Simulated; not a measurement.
Geometry relaxation of W₁₃S₂₅ (part 1 of 3)

W₁₃S₂₅ (defect cell, 38 atoms in the cell), computed with DFT PBE, scalar-relativistic, plane waves, PAW, no spin polarisation.

The structure derives from a Materials Project entry. It belongs to a series of runs on one base structure; here: S vacancy (site a), charge +0, atoms relaxed at the host's cell. Figures and captions count atoms from 1; the log counts them from 0 in places.

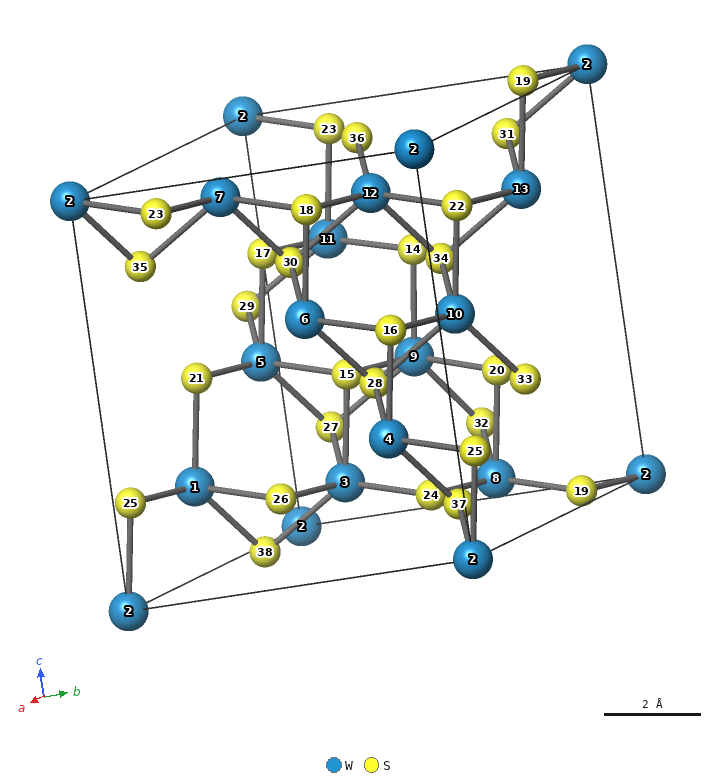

The structure as given in the input (ball-and-stick view of the cell of the calculation, seen slightly off an axis; atoms are numbered from 1 in the order of the input). An atom can appear more than once, as a periodic image. Near neighbours in the periodic cell (some may lie outside the picture): W has 6 S at 2.42 Å; W has 5 S at 2.37 to 2.50 Å; S has 3 W at 2.37 to 2.50 Å.

Input:
```yaml
crystal:
  lattice:
    - [-4.781620989, -4.601116942, 7.4744493696]
    - [6.375494652, -1.8404467768, 7.4744493696]
    - [-1.593873663, 6.4415637188, 7.4744493696]
  atoms:
    - { symbol: W, position: [0.6929851414, 0.077600526, 0.2314466799] }
    - { symbol: W, position: [0.0006774491, 0.0006774491, 0.0006774491] }
    - { symbol: W, position: [0.4622159106, 0.3852928337, 0.1545236029] }
    - { symbol: W, position: [0.9237543722, 0.7699082183, 0.3083697568] }
    - { symbol: W, position: [0.3852928337, 0.1545236029, 0.4622159106] }
    - { symbol: W, position: [0.8448287597, 0.5383222058, 0.6127636576] }
    - { symbol: W, position: [0.7699082183, 0.3083697568, 0.9237543722] }
    - { symbol: W, position: [0.2314466799, 0.6929851414, 0.077600526] }
    - { symbol: W, position: [0.1455578529, 0.4661657121, 0.3857792002] }
    - { symbol: W, position: [0.6160620645, 0.8468312953, 0.5391389876] }
    - { symbol: W, position: [0.0730493795, 0.2300878252, 0.6879532581] }
    - { symbol: W, position: [0.5391389876, 0.6160620645, 0.8468312953] }
    - { symbol: W, position: [0.3083697568, 0.9237543722, 0.7699082183] }
    - { symbol: S, position: [0.0963819626, 0.4809973472, 0.6348435011] }
    - { symbol: S, position: [0.4040742703, 0.4040742703, 0.4040742703] }
    - { symbol: S, position: [0.8656127318, 0.7886896549, 0.5579204241] }
    - { symbol: S, position: [0.3271511934, 0.1733050395, 0.711766578] }
    - { symbol: S, position: [0.7886896549, 0.5579204241, 0.8656127318] }
    - { symbol: S, position: [0.2502281165, 0.9425358088, 0.0194588857] }
    - { symbol: S, position: [0.1733050395, 0.711766578, 0.3271511934] }
    - { symbol: S, position: [0.6348435011, 0.0963819626, 0.4809973472] }
    - { symbol: S, position: [0.5579204241, 0.8656127318, 0.7886896549] }
    - { symbol: S, position: [0.0194588857, 0.2502281165, 0.9425358088] }
    - { symbol: S, position: [0.4809973472, 0.6348435011, 0.0963819626] }
    - { symbol: S, position: [0.9425358088, 0.0194588857, 0.2502281165] }
    - { symbol: S, position: [0.711766578, 0.3271511934, 0.1733050395] }
    - { symbol: S, position: [0.2639482806, 0.2639482806, 0.2639482806] }
    - { symbol: S, position: [0.7254867421, 0.6485636652, 0.4177944344] }
    - { symbol: S, position: [0.1870252037, 0.0331790498, 0.5716405883] }
    - { symbol: S, position: [0.6485636652, 0.4177944344, 0.7254867421] }
    - { symbol: S, position: [0.1101021268, 0.8024098191, 0.879332896] }
    - { symbol: S, position: [0.0331790498, 0.5716405883, 0.1870252037] }
    - { symbol: S, position: [0.4947175114, 0.9562559729, 0.3408713575] }
    - { symbol: S, position: [0.4177944344, 0.7254867421, 0.6485636652] }
    - { symbol: S, position: [0.879332896, 0.1101021268, 0.8024098191] }
    - { symbol: S, position: [0.3408713575, 0.4947175114, 0.9562559729] }
    - { symbol: S, position: [0.8024098191, 0.879332896, 0.1101021268] }
    - { symbol: S, position: [0.5716405883, 0.1870252037, 0.0331790498] }
  host:
    lattice:
      - [1.593873663, 0.9202233884, 7.4744493696]
      - [-1.593873663, 0.9202233884, 7.4744493696]
      - [0.0, -1.8404467768, 7.4744493696]
    atoms:
      - { symbol: W, position: [0.0006774491, 0.0006774491, 0.0006774491] }
      - { symbol: S, position: [0.4040742703, 0.4040742703, 0.4040742703] }
      - { symbol: S, position: [0.2639482806, 0.2639482806, 0.2639482806] }
basis:
  ecutwfc: 420
  xc_grid: 2
kpoints:
  mp_grid: { grid: [2, 2, 2], shift: [0.5, 0.5, 0.5] }
hamiltonian:
  xc: pbe
scf:
  occupations: { method: gaussian, width: 0.01 }
output:
  forces: true
  stress: false
  eigenvalues: true
  charged_corrections:
    defect_position: [0.95625597, 0.34087136, 0.49471751]
    epsilon: [[11.5894, 0.0, 0.0], [0.0, 11.5894, 0.0], [0.0, 0.0, 3.2073]]
  write_density: true
  write_potential: true
  elf: true
  volumetric_format: npy
relax:
  adjacent_minimum: "off"
  f_tol: 0.025
  max_steps: 45
```

Launch command:
```bash
dft run input.yaml --threads 4 --pin off --max-ram 10240MiB --backend cpu --events-out ev --progress --plain --runs-dir out
```

Log:
```
Engine: dft, x86_64-unknown-linux-gnu
Pseudopotentials: kind: paw
Pseudopotential: W, paw, valence charge 14, recommended cutoff 420 eV (normal), W.paw
Pseudopotential: S, paw, valence charge 6, recommended cutoff 420 eV (normal), S.paw
Functional definition: PBE
  parameter kappa = 0.804
  parameter beta = 0.06672455060314922
  exchange = pbe_x(kappa = kappa, mu = beta*pi^2/3)
  correlation = pbe_c(beta = beta)
Crystal: 38 atoms, lattice volume = 855.108 Å³
Basis set: ecut = 420 eV, 16705 PW (Γ), exchange–correlation on 144×144×144 points (8 copies of the dense FFT grid, shifted against one another)
Bands: 204, of which v1, the nominal top of the filled ones, is band 166 counted from 1 (165 counted from 0)
Symmetry: 1 space group operations
Space group: P1 (ITA 1), of the structure as read, at distance tolerance 9.5e-5 Å
k-points: 4 of 8 (time reversal used)
Non-local potential: W, projectors of the file, l = 0: 3, l = 1: 2, l = 2: 2, l = 3: 1
Non-local potential: S, projectors of the file, l = 0: 2, l = 1: 2, l = 2: 2
PAW form: soft (Blöchl's): semilocal exchange-correlation on the pseudo side does not see the compensation charge
PAW one-centre angular grid: W, 590 points (default); XC on 64 Gauss nodes
PAW one-centre angular grid: S, 110 points (default); XC on 64 Gauss nodes
Initial density: superposition of atomic densities (neutral atoms: chi_scale 0, normalization atom), corrected by the library's trained network
Initial wavefunctions: pseudopotential atomic-orbital guess
Functional: x = pbe(κ = 0.804, μ = 0.2195149727645171), c = pbe(β = 0.06672455060314922)
SCF iter   1: F=—  HF=-157583.433526 eV  |F-HF|=—  |Δ(HF+E_count)|=         —  Δρ=5.59e-3  dr2=3.21e-1  ethr=1.77e-3  ⟨swp⟩=7.5  Hψ=3373  notcnv=0  defer=63
preconditioner: auto → Resta (q_TF=auto, 2.330 Å⁻¹)  ε∞=6.6  [insulator: Δε(μ)=1.184 eV  Ē_g=8.113 eV  σ=0.010 eV  W_gap=1.00  n_scr=178 (ndim 8)  ℏωp=19.2 eV  f_vac=0.198  D(μ)=0.00/eV (n_scr^D=0)  ε∞_Penn≈6.6]
SCF iter   2: F=—  HF=-157583.427100 eV  |F-HF|=—  |Δ(HF+E_count)|=   6.43e-3  Δρ=2.91e-3  dr2=5.64e-2  ethr=9.66e-5  ⟨swp⟩=3.0  Hψ=1252  notcnv=0  defer=120
SCF iter   3: F=—  HF=-157583.441902 eV  |F-HF|=—  |Δ(HF+E_count)|=   1.48e-2  Δρ=1.55e-3  dr2=1.81e-2  ethr=1.70e-5  ⟨swp⟩=2.2  Hψ=1084  notcnv=0  defer=120
SCF iter   4: F=—  HF=-157583.448790 eV  |F-HF|=—  |Δ(HF+E_count)|=   6.89e-3  Δρ=5.07e-4  dr2=7.97e-3  ethr=5.45e-6  ⟨swp⟩=3.0  Hψ=1127  notcnv=0  defer=120
SCF iter   5: F=—  HF=-157583.449091 eV  |F-HF|=—  |Δ(HF+E_count)|=   3.02e-4  Δρ=1.93e-4  dr2=7.88e-4  ethr=2.40e-6  ⟨swp⟩=2.0  Hψ=1032  notcnv=0  defer=120
SCF iter   6: F=—  HF=-157583.449205 eV  |F-HF|=—  |Δ(HF+E_count)|=   1.13e-4  Δρ=1.95e-4  dr2=1.10e-3  ethr=2.37e-7  ⟨swp⟩=2.5  Hψ=1060  notcnv=0  defer=120
SCF iter   7: F=—  HF=-157583.449136 eV  |F-HF|=—  |Δ(HF+E_count)|=   6.83e-5  Δρ=5.58e-5  dr2=8.55e-5  ethr=2.37e-7  ⟨swp⟩=2.0  Hψ=1001  notcnv=0  defer=120
SCF iter   8: F=—  HF=-157583.449158 eV  |F-HF|=—  |Δ(HF+E_count)|=   2.15e-5  Δρ=3.10e-5  dr2=2.43e-5  ethr=2.57e-8  ⟨swp⟩=3.0  Hψ=1068  notcnv=0  defer=120
SCF iter   9: F=—  HF=-157583.449164 eV  |F-HF|=—  |Δ(HF+E_count)|=   5.99e-6  Δρ=2.52e-5  dr2=1.69e-5  ethr=4.71e-9  ⟨swp⟩=20.0  Hψ=9103  notcnv=0
SCF iter  10: F=-157583.449163 eV  HF=-157583.449163 eV  |F-HF|=2.78e-8  |Δ(HF+E_count)|=   5.93e-7  Δρ=7.07e-6  dr2=1.29e-6  ethr=4.71e-9  ⟨swp⟩=13.0  Hψ=6845  notcnv=0
SCF 1 converged in 10 iterations: F = -157583.449163 eV  dr2 = 1.29e-6
  greatest PAW one-centre occupation: 1.000 electrons in one spin orbital (limit 2), on the W atom at site 5 (counted from 0), in its partial waves of l = 0
relax step   1: F+E_penalty+E_count = -157583.44916335 eV  Δ(F+E_penalty+E_count) = +0.000e0 eV  max|allowed force component| = 2.176e0 eV/Å  Δτ_max = 0.0000 Å  (10 SCF iters, dr2 threshold 1.56e-5 eV, accepted)
Initial density: handed on by an earlier stage of this run
Initial wavefunctions: those handed on with the density
iter 1 solved again at ethr=2.94e-4 eV; its pass at ethr=3.10e-3 eV (dr2=9.78e-1 eV) is discarded
SCF iter   1: F=—  HF=-157583.717998 eV  |F-HF|=—  |Δ(HF+E_count)|=         —  Δρ=9.31e-3  dr2=9.92e-1  ethr=2.94e-4  ⟨swp⟩=2.0  Hψ=3005  notcnv=0  defer=125
preconditioner: auto → Resta (q_TF=auto, 2.330 Å⁻¹)  ε∞=6.5  [insulator: Δε(μ)=1.098 eV  Ē_g=8.155 eV  σ=0.010 eV  W_gap=1.00  n_scr=178 (ndim 8)  ℏωp=19.2 eV  f_vac=0.198  D(μ)=0.00/eV (n_scr^D=0)  ε∞_Penn≈6.5]
SCF iter   2: F=—  HF=-157583.611989 eV  |F-HF|=—  |Δ(HF+E_count)|=   1.06e-1  Δρ=4.89e-3  dr2=1.79e-1  ethr=2.94e-4  ⟨swp⟩=3.2  Hψ=1079  notcnv=0  defer=125
SCF iter   3: F=—  HF=-157583.595439 eV  |F-HF|=—  |Δ(HF+E_count)|=   1.66e-2  Δρ=2.60e-3  dr2=6.37e-2  ethr=5.39e-5  ⟨swp⟩=3.2  Hψ=1091  notcnv=0  defer=126
SCF iter   4: F=—  HF=-157583.591676 eV  |F-HF|=—  |Δ(HF+E_count)|=   3.76e-3  Δρ=4.80e-4  dr2=2.92e-3  ethr=1.92e-5  ⟨swp⟩=2.5  Hψ=1208  notcnv=0  defer=125
SCF iter   5: F=—  HF=-157583.591961 eV  |F-HF|=—  |Δ(HF+E_count)|=   2.85e-4  Δρ=2.52e-4  dr2=1.62e-3  ethr=8.81e-7  ⟨swp⟩=2.0  Hψ=1153  notcnv=0  defer=125
SCF iter   6: F=—  HF=-157583.591913 eV  |F-HF|=—  |Δ(HF+E_count)|=   4.71e-5  Δρ=1.09e-4  dr2=2.52e-4  ethr=4.87e-7  ⟨swp⟩=2.0  Hψ=1028  notcnv=0  defer=125
SCF iter   7: F=-157583.591968 eV  HF=-157583.591971 eV  |F-HF|=2.76e-6  |Δ(HF+E_count)|=   5.76e-5  Δρ=5.08e-5  dr2=6.40e-5  ethr=3.01e-8  ⟨swp⟩=19.2  Hψ=8731  notcnv=0
SCF 2 converged in 7 iterations: F = -157583.591968 eV  dr2 = 6.40e-5
  greatest PAW one-centre occupation: 1.000 electrons in one spin orbital (limit 2), on the W atom at site 0 (counted from 0), in its partial waves of l = 0
relax step   2: F+E_penalty+E_count = -157583.59196822 eV  Δ(F+E_penalty+E_count) = -1.428e-1 eV  max|allowed force component| = 1.040e0 eV/Å  Δτ_max = 0.1945 Å  (7 SCF iters, dr2 threshold 1.00e-4 eV, accepted)
SCF iter   1: F=—  HF=-157583.889215 eV  |F-HF|=—  |Δ(HF+E_count)|=         —  Δρ=4.51e-3  dr2=2.67e-1  ethr=6.50e-4  ⟨swp⟩=4.0  Hψ=1731  notcnv=0  defer=120
preconditioner: auto → Resta (q_TF=auto, 2.330 Å⁻¹)  ε∞=6.5  [insulator: Δε(μ)=1.282 eV  Ē_g=8.162 eV  σ=0.010 eV  W_gap=1.00  n_scr=178 (ndim 8)  ℏωp=19.2 eV  f_vac=0.197  D(μ)=0.00/eV (n_scr^D=0)  ε∞_Penn≈6.5]
SCF iter   2: F=—  HF=-157583.860872 eV  |F-HF|=—  |Δ(HF+E_count)|=   2.83e-2  Δρ=2.35e-3  dr2=4.67e-2  ethr=8.05e-5  ⟨swp⟩=3.0  Hψ=1158  notcnv=0  defer=120
SCF iter   3: F=—  HF=-157583.857031 eV  |F-HF|=—  |Δ(HF+E_count)|=   3.84e-3  Δρ=1.31e-3  dr2=1.29e-2  ethr=1.41e-5  ⟨swp⟩=3.2  Hψ=1117  notcnv=0  defer=120
SCF iter   4: F=—  HF=-157583.856145 eV  |F-HF|=—  |Δ(HF+E_count)|=   8.86e-4  Δρ=3.19e-4  dr2=1.27e-3  ethr=3.89e-6  ⟨swp⟩=2.0  Hψ=1113  notcnv=0  defer=120
SCF iter   5: F=—  HF=-157583.856129 eV  |F-HF|=—  |Δ(HF+E_count)|=   1.62e-5  Δρ=1.39e-4  dr2=4.29e-4  ethr=3.83e-7  ⟨swp⟩=2.0  Hψ=1059  notcnv=0  defer=120
SCF iter   6: F=-157583.856109 eV  HF=-157583.856116 eV  |F-HF|=6.51e-6  |Δ(HF+E_count)|=   1.33e-5  Δρ=5.02e-5  dr2=5.59e-5  ethr=2.03e-8  ⟨swp⟩=20.0  Hψ=8984  notcnv=0
SCF 3 converged in 6 iterations: F = -157583.856109 eV  dr2 = 5.59e-5
relax step   3: F+E_penalty+E_count = -157583.85610944 eV  Δ(F+E_penalty+E_count) = -2.641e-1 eV  max|allowed force component| = 2.011e-1 eV/Å  Δτ_max = 0.0778 Å  (6 SCF iters, dr2 threshold 6.76e-5 eV, accepted)
SCF iter   1: F=—  HF=-157583.857495 eV  |F-HF|=—  |Δ(HF+E_count)|=         —  Δρ=3.38e-4  dr2=1.12e-3  ethr=5.74e-6  ⟨swp⟩=3.0  Hψ=1665  notcnv=0  defer=120
preconditioner: auto → Resta (q_TF=auto, 2.330 Å⁻¹)  ε∞=6.5  [insulator: Δε(μ)=1.230 eV  Ē_g=8.146 eV  σ=0.010 eV  W_gap=1.00  n_scr=178 (ndim 8)  ℏωp=19.2 eV  f_vac=0.196  D(μ)=0.00/eV (n_scr^D=0)  ε∞_Penn≈6.5]
SCF iter   2: F=—  HF=-157583.858337 eV  |F-HF|=—  |Δ(HF+E_count)|=   8.42e-4  Δρ=1.83e-4  dr2=3.10e-4  ethr=3.37e-7  ⟨swp⟩=2.0  Hψ=1331  notcnv=0  defer=120
SCF iter   3: F=—  HF=-157583.858307 eV  |F-HF|=—  |Δ(HF+E_count)|=   3.05e-5  Δρ=9.80e-5  dr2=9.15e-5  ethr=9.34e-8  ⟨swp⟩=2.0  Hψ=993  notcnv=0  defer=120
SCF iter   4: F=—  HF=-157583.858300 eV  |F-HF|=—  |Δ(HF+E_count)|=   7.11e-6  Δρ=1.88e-5  dr2=7.78e-6  ethr=2.76e-8  ⟨swp⟩=2.0  Hψ=1077  notcnv=0  defer=120
SCF iter   5: F=—  HF=-157583.858301 eV  |F-HF|=—  |Δ(HF+E_count)|=   1.28e-6  Δρ=1.38e-5  dr2=5.39e-6  ethr=7.62e-10  ⟨swp⟩=17.0  Hψ=7481  notcnv=0
SCF iter   6: F=-157583.858300 eV  HF=-157583.858301 eV  |F-HF|=9.13e-7  |Δ(HF+E_count)|=   3.32e-7  Δρ=8.07e-6  dr2=1.85e-6  ethr=7.62e-10  ⟨swp⟩=10.2  Hψ=6503  notcnv=0
SCF 4 converged in 6 iterations: F = -157583.858300 eV  dr2 = 1.85e-6
  greatest PAW one-centre occupation: 1.000 electrons in one spin orbital (limit 2), on the W atom at site 10 (counted from 0), in its partial waves of l = 0
relax step   4: F+E_penalty+E_count = -157583.85830046 eV  Δ(F+E_penalty+E_count) = -2.191e-3 eV  max|allowed force component| = 3.443e-2 eV/Å  Δτ_max = 0.0139 Å  (6 SCF iters, dr2 threshold 2.53e-6 eV, accepted)
SCF iter   1: F=—  HF=-157583.857382 eV  |F-HF|=—  |Δ(HF+E_count)|=         —  Δρ=5.50e-5  dr2=2.05e-5  ethr=7.79e-8  ⟨swp⟩=3.0  Hψ=1571  notcnv=0  defer=28
preconditioner: auto → Resta (q_TF=auto, 2.330 Å⁻¹)  ε∞=6.5  [insulator: Δε(μ)=1.227 eV  Ē_g=8.147 eV  σ=0.010 eV  W_gap=1.00  n_scr=178 (ndim 8)  ℏωp=19.2 eV  f_vac=0.196  D(μ)=0.00/eV (n_scr^D=0)  ε∞_Penn≈6.5]
SCF iter   2: F=—  HF=-157583.858367 eV  |F-HF|=—  |Δ(HF+E_count)|=   9.85e-4  Δρ=3.01e-5  dr2=5.61e-6  ethr=6.18e-9  ⟨swp⟩=2.0  Hψ=1285  notcnv=0  defer=28
SCF iter   3: F=—  HF=-157583.858367 eV  |F-HF|=—  |Δ(HF+E_count)|=   3.22e-7  Δρ=1.43e-5  dr2=3.77e-6  ethr=1.69e-9  ⟨swp⟩=2.0  Hψ=1069  notcnv=0  defer=28
SCF iter   4: F=—  HF=-157583.858367 eV  |F-HF|=—  |Δ(HF+E_count)|=   3.15e-7  Δρ=3.52e-6  dr2=2.40e-7  ethr=1.14e-9  ⟨swp⟩=2.0  Hψ=1007  notcnv=0  defer=28
SCF iter   5: F=—  HF=-157583.858367 eV  |F-HF|=—  |Δ(HF+E_count)|=   3.07e-8  Δρ=2.01e-6  dr2=1.08e-7  ethr=3.01e-11  ⟨swp⟩=13.0  Hψ=6486  notcnv=0
SCF iter   6: F=-157583.858367 eV  HF=-157583.858367 eV  |F-HF|=1.41e-8  |Δ(HF+E_count)|=   1.24e-8  Δρ=1.16e-6  dr2=4.22e-8  ethr=3.01e-11  ⟨swp⟩=9.2  Hψ=5369  notcnv=0
SCF 5 converged in 6 iterations: F = -157583.858367 eV  dr2 = 4.22e-8
relax step   5: F+E_penalty+E_count = -157583.85836661 eV  Δ(F+E_penalty+E_count) = -6.614e-5 eV  max|allowed force component| = 1.042e-3 eV/Å  Δτ_max = 0.0025 Å  (6 SCF iters, accepted)
```

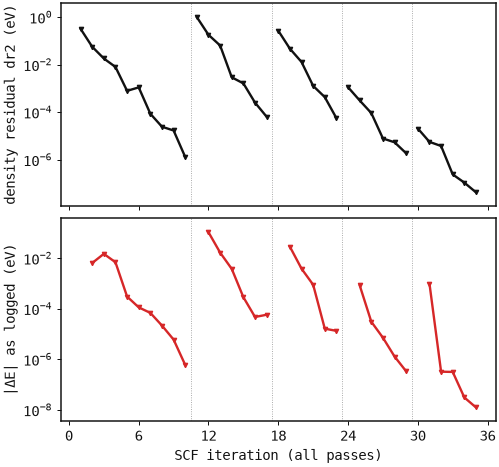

Convergence of the self-consistent field: density residual dr2 and size of the energy change against the SCF iteration. The dotted lines part the SCF passes of the relaxation: geometry steps, rejected trials and re-solves on a re-selected basis. The 5 passes take 6 to 10 iterations each, 35 in all.

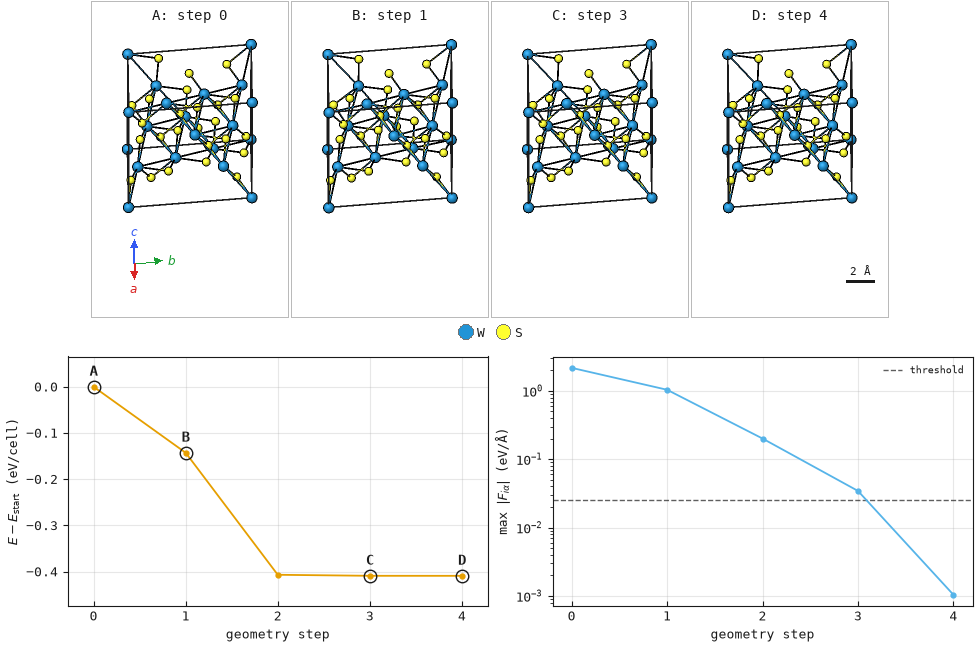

Frames of the relaxation (ball-and-stick view of the cell of the calculation, seen at an oblique angle) above the curves, on which the letters mark them (the first geometry is step 0 here and step 1 in the log).

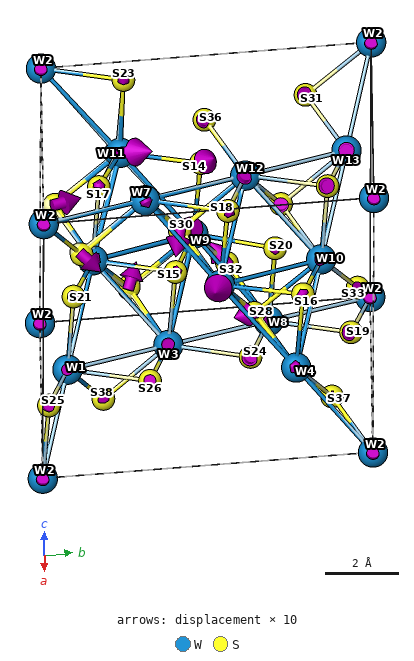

Start (faint) and end (solid) with the displacements as pink arrows, magnified 10 times (ball-and-stick view of the cell of the calculation, seen at an oblique angle). Over 4 geometry steps the energy falls by 0.409 eV per cell of the calculation. The largest force component goes from 2.2 to 0.001 eV/Å. The largest move is that of W11, 0.14 Å. By element the largest moves are W 0.14 Å, S 0.09 Å. The cell doesn't change. Distances before and after: W6–W11 3.176 → 3.062 Å, W9–W11 3.172 → 3.062 Å, W9–S15 2.500 → 2.407 Å, W5–W9 3.255 → 3.164 Å. Among the angles that change: W2–S23–W11 81.8° → 84.1°. (Atoms are counted from 1 in the order of the input.)

Run time: the PBE relaxation behind this (38 atoms in its input) took 3.3 min of wall time on 4 threads of Intel Xeon Platinum 8488C (Sapphire Rapids), with a peak memory of 3.2 GiB. The machine was shared with other jobs. The program was a development build.
